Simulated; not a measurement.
## CuI: single-point calculation

- system: CuI (P4/nmm, 4 atoms in the cell)
- method: DFT, PBE, dispersion d3bjatm, plane waves, PAW, no spin polarisation

The structure derives from a Materials Project entry. Figures and captions count atoms from 1; the log counts them from 0 in places.

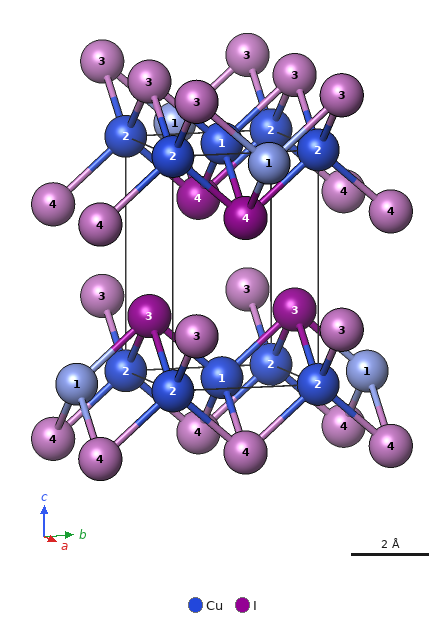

Figure 1. The structure (ball-and-stick view of the cell of the calculation, seen slightly off an axis; neighbours outside the cell are drawn fainter; atoms are numbered from 1 in the order of the input).

## Input
```yaml
crystal:
  lattice:
    - [4.0184825509, 0.0, 0.0]
    - [0.0, 4.0184825509, 0.0]
    - [0.0, 0.0, 6.2311970878]
  atoms:
    - { symbol: Cu, position: [0.5, 0.5, 0.0] }
    - { symbol: Cu, position: [0.0, 0.0, 0.0] }
    - { symbol: I, position: [0.5, 0.0, 0.2761270414] }
    - { symbol: I, position: [0.0, 0.5, 0.7238729586] }
basis:
  ecutwfc: 420
kpoints:
  mp_grid: { grid: [8, 8, 6] }
hamiltonian:
  xc: pbe
  dispersion: d3bjatm
scf:
  occupations: { method: gaussian, width: 0.02 }
output:
  forces: true
  eigenvalues: true
  stress: true
```

Launch command:
```bash
dft run input.yaml --threads 1 --pin off --max-ram 2560MiB --backend cpu --events-out ev --progress --plain --runs-dir out
```

## The program's output
```
Engine: dft, aarch64-unknown-linux-gnu
Pseudopotentials: kind: paw
Pseudopotential: Cu, paw, valence charge 19, recommended cutoff 420 eV (normal), Cu.paw
Pseudopotential: I, paw, valence charge 17, recommended cutoff 420 eV (normal), I.paw
Functional definition: PBE
  parameter kappa = 0.804
  parameter beta = 0.06672455060314922
  exchange = pbe_x(kappa = kappa, mu = beta*pi^2/3)
  correlation = pbe_c(beta = beta)
Crystal: 4 atoms, lattice volume = 100.623 Å³
Basis set: ecut = 420 eV, 1973 PW (Γ), exchange–correlation on 54×54×90 points (8 copies of the dense FFT grid, shifted against one another)
Bands: 44, of which v1, the nominal top of the filled ones, is band 36 counted from 1 (35 counted from 0)
Symmetry: 16 space group operations
Space group: P4/nmm (ITA 129), of the structure as read, at distance tolerance 4.7e-5 Å
k-points: 60 of 384
Non-local potential: Cu, projectors of the file, l = 0: 3, l = 1: 2, l = 2: 3, l = 3: 1
Non-local potential: I, projectors of the file, l = 0: 2, l = 1: 2, l = 2: 2, l = 3: 2
PAW form: soft (Blöchl's): semilocal exchange-correlation on the pseudo side does not see the compensation charge
PAW one-centre angular grid: Cu, 590 points (default); XC on 64 Gauss nodes
PAW one-centre angular grid: I, 590 points (default); XC on 64 Gauss nodes
Initial density: superposition of atomic densities (neutral atoms: chi_scale 0, normalization atom), corrected by the library's trained network
Initial wavefunctions: pseudopotential atomic-orbital guess
Functional: x = pbe(κ = 0.804, μ = 0.2195149727645171), c = pbe(β = 0.06672455060314922)
SCF iter   1: F=—  HF=-28278.052310 eV  |F-HF|=—  |Δ(HF+E_count)|=         —  Δρ=1.51e-3  dr2=6.60e-3  ethr=1.77e-3  ⟨swp⟩=8.4  Hψ=11745  notcnv=0  defer=2
preconditioner: auto → Resta (q_TF=auto, 2.580 Å⁻¹)  ε∞=6.7  [insulator: Δε(μ)=1.528 eV  Ē_g=9.291 eV  σ=0.020 eV  W_gap=1.00  n_scr=36 (ndim 8)  ℏωp=22.2 eV  f_vac=0.132  D(μ)=0.00/eV (n_scr^D=0)  ε∞_Penn≈6.7]
SCF iter   2: F=—  HF=-28278.051993 eV  |F-HF|=—  |Δ(HF+E_count)|=   3.17e-4  Δρ=6.59e-4  dr2=6.91e-4  ethr=9.16e-6  ⟨swp⟩=2.3  Hψ=5019  notcnv=0  defer=168
SCF iter   3: F=—  HF=-28278.052157 eV  |F-HF|=—  |Δ(HF+E_count)|=   1.65e-4  Δρ=8.99e-4  dr2=7.32e-4  ethr=9.60e-7  ⟨swp⟩=2.0  Hψ=4771  notcnv=0  defer=108
automatic band count: iteration 3 solves 43 bands in place of 44: the levels show a gap, and the empty bands left out lie too high to hold charge; the band table lists the bands solved (type scf.n_extra_bands for more)
SCF iter   4: F=—  HF=-28278.052069 eV  |F-HF|=—  |Δ(HF+E_count)|=   8.80e-5  Δρ=3.11e-4  dr2=5.92e-5  ethr=9.60e-7  ⟨swp⟩=2.0  Hψ=3349  notcnv=0  defer=108
SCF iter   5: F=—  HF=-28278.052080 eV  |F-HF|=—  |Δ(HF+E_count)|=   1.12e-5  Δρ=9.93e-5  dr2=1.03e-5  ethr=8.23e-8  ⟨swp⟩=2.0  Hψ=3992  notcnv=0  defer=108
SCF iter   6: F=—  HF=-28278.052090 eV  |F-HF|=—  |Δ(HF+E_count)|=   9.10e-6  Δρ=3.54e-5  dr2=1.26e-6  ethr=1.43e-8  ⟨swp⟩=2.0  Hψ=3536  notcnv=0  defer=108
SCF iter   7: F=—  HF=-28278.052090 eV  |F-HF|=—  |Δ(HF+E_count)|=   4.39e-7  Δρ=1.07e-5  dr2=2.02e-7  ethr=1.76e-9  ⟨swp⟩=2.0  Hψ=3447  notcnv=0  defer=108
SCF iter   8: F=-28278.052090 eV  HF=-28278.052090 eV  |F-HF|=3.23e-9  |Δ(HF+E_count)|=   2.20e-7  Δρ=4.05e-6  dr2=2.50e-8  ethr=1.39e-10  ⟨swp⟩=10.0  Hψ=11835  notcnv=0
SCF 1 converged in 8 iterations: F = -28278.052090 eV  dr2 = 2.50e-8
  greatest PAW one-centre occupation: 1.000 electrons in one spin orbital (limit 2), on the Cu atom at site 1 (counted from 0), in its partial waves of l = 0
```

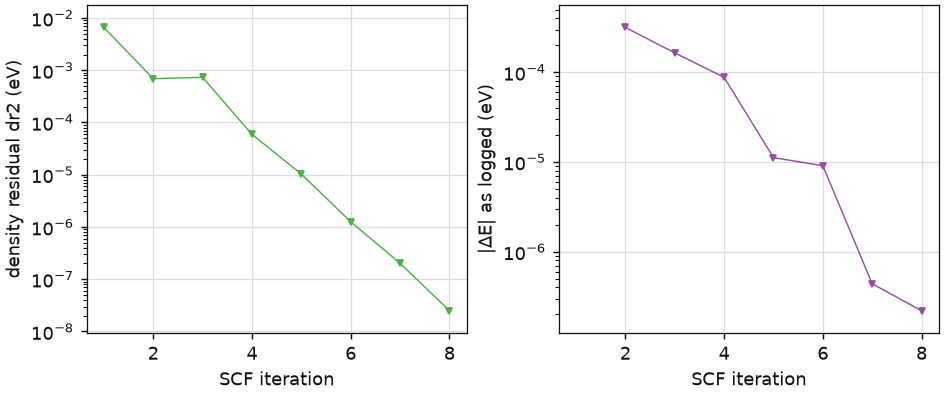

Figure 2. Convergence of the self-consistent field: density residual dr2 and size of the energy change against the SCF iteration. The residual falls almost steadily, with no more than small rises.

```
SCF converged after 8 iterations
Free energy (F): -28278.052090 eV
Harris-Foulkes:  -28278.052090 eV  (|F-HF|=3.23e-9)
Internal energy: -28278.052090 eV  (E = F + TS)
E sigma→0 (E₀):  -28278.052090 eV
Fermi energy:    10.235341 eV
--- Per-component energies (eV) ---
  E_band       = -1647.009127
  E_kinetic    = 980.179087
  E_local      = -16116.009003  (includes V_loc(G=0)·N_el)
  E_nonlocal   = 623.520604
  E_hartree    = 7563.752290
  E_xc         = -432.291190
  E_vxc        = -484.509041  (∫ρ·V_xc dr)
  E_paw        = -12980.556780  (= ΣΔE_a)
  E_vpaw       = -1777.701248  (= ΣTr[D̂ρ^β])
  E_aug_tail   = 0.000531  (compensation charges beyond the density's cutoff)
  E_ewald      = -7915.206084
  E_disp       = -1.441545  (pairwise vdW)
  E_smearing   = -0.000000  (= −TS)
  E_closure    = -0.000000  (closes the sum)
  Σ components = -28278.052090   (vs F -28278.052090, Δ=0.00e0)
--- Forces (eV/Å), atoms counted from 1 ---
  atom   1  Cu     0.00000000     0.00000000     0.00000000
  atom   2  Cu     0.00000000     0.00000000    -0.00000000
  atom   3  I      0.00000000     0.00000000    -0.00163602
  atom   4  I      0.00000000     0.00000000     0.00163602
  max |Σ_I F_I| component: 1.39e-17 eV/Å
--- Stress (GPa, compression-positive) ---
        0.280576       0.000000       0.000000
        0.000000       0.280576       0.000000
        0.000000       0.000000       0.292164
  P = ⅓ Tr σ = 0.2844 GPa (2.844 kbar)
--- Band table (eV; the first three rows and the last of 60) ---
  k-point 0: bands = ["-102.2791", "-102.2771", "-59.7006", "-59.7006", "-59.6859", "-59.6859", "-59.6765", "-59.6738", "-36.1867", "-36.1865", "-36.1755", "-36.1755", "-36.1745", "-36.1745", "-36.1307", "-36.1302", "-36.1264", "-36.1259", "-4.7209", "-3.8371", "3.2608", "5.6355", "5.8162", "5.8162", "6.0944", "6.0944", "6.6407", "7.2839", "7.4670", "7.8793", "7.9592", "7.9592", "8.2259", "8.4364", "9.4700", "9.4700", "11.0005", "12.5669", "12.8960", "14.2090", "14.2090", "14.6026", "17.9168"]
  k-point 1: bands = ["-102.2791", "-102.2771", "-59.7006", "-59.7006", "-59.6859", "-59.6859", "-59.6765", "-59.6738", "-36.1868", "-36.1865", "-36.1755", "-36.1755", "-36.1745", "-36.1745", "-36.1307", "-36.1302", "-36.1264", "-36.1259", "-4.6711", "-3.9078", "3.4099", "5.4811", "5.7412", "5.7412", "6.1968", "6.1968", "6.6408", "7.3066", "7.4715", "7.8793", "7.9833", "7.9833", "8.2259", "8.2407", "9.3481", "9.3481", "11.4184", "12.6224", "12.9818", "14.3452", "14.4230", "14.4230", "16.9182"]
  k-point 2: bands = ["-102.2791", "-102.2771", "-59.7006", "-59.7006", "-59.6859", "-59.6859", "-59.6765", "-59.6738", "-36.1868", "-36.1865", "-36.1755", "-36.1755", "-36.1746", "-36.1746", "-36.1306", "-36.1303", "-36.1263", "-36.1260", "-4.5302", "-4.0892", "3.8083", "5.0618", "5.6507", "5.6507", "6.3447", "6.3447", "6.6409", "7.3575", "7.4805", "7.8793", "7.9566", "8.0491", "8.0491", "8.2259", "9.0959", "9.0959", "12.2919", "12.7757", "13.1636", "13.8747", "14.9022", "14.9022", "15.6007"]
  k-point 59: bands = ["-102.2781", "-102.2781", "-59.7020", "-59.7020", "-59.6847", "-59.6847", "-59.6752", "-59.6752", "-36.1859", "-36.1859", "-36.1757", "-36.1757", "-36.1749", "-36.1749", "-36.1284", "-36.1284", "-36.1267", "-36.1267", "-3.6710", "-3.6710", "4.1039", "4.1039", "4.9515", "4.9515", "5.4845", "5.4845", "6.9590", "6.9590", "7.2461", "7.2461", "7.5610", "7.5610", "7.6808", "7.6808", "8.4164", "8.4164", "13.5836", "13.5836", "13.6477", "13.6477", "15.3383", "15.3383", "15.5032"]
```

## Key numbers

| quantity | value |
| --- | --- |
| outcome | converged |
| space group (tolerance 0.01 Å) | P4/nmm (129) |
| electrons treated | 72 |
| free energy | −28278.0521 eV |
| Fermi energy | 10.235 eV |
| gap on the k-point mesh | 1.53 eV |
| pressure | 0.28 GPa |
| largest force (length of the vector) | 0.002 eV/Å |
| hardware | 1 thread of Arm Neoverse V2, 24 GiB of memory available, shared host |
| wall time | 15 s |
| peak memory | 0.47 GiB |

Settings chosen away from the usual ones: hamiltonian.dispersion set to d3bjatm (from d3bj).
